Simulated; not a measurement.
# 1T-MgI₂ bilayer: X-ray emission and the states behind it

1T-MgI₂ bilayer; a = 4.133 Å in the plane. Calculated with the PBE functional (a plane-wave cutoff of 420 eV and 6 × 6 × 1 k-points). Each emission line was made from the density of states around the emitting atom, broadened by 0.3 eV (Gaussian, full width), by the core hole's lifetime and by 0.05 eV more for each eV of depth, for the lifetime of the hole that is left in the band, without transition matrix elements; energies count from the valence-band top, not from the core level.

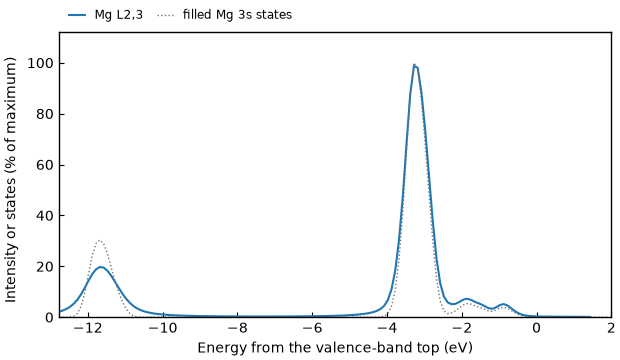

Maxima of at least 15 % of a line's height: Mg L2,3 at −11.7 eV (20 %) and −3.3 eV (100 %). Each line shows only some of the states around its own atom: Mg L2,3 the s and d states of Mg (this run's projection holds Mg 3s alone).

Spin–orbit coupling is left out; with I it would split and shift some states.

Run time: 9.7 s on 4 threads of Intel Xeon Platinum 8488C (Sapphire Rapids), shared host (SCF, states at listed k-points, fields at the nuclei and DOS, PBE, MgI2, 6 atoms, k-mesh 6×6×1, cutoff 420 eV).
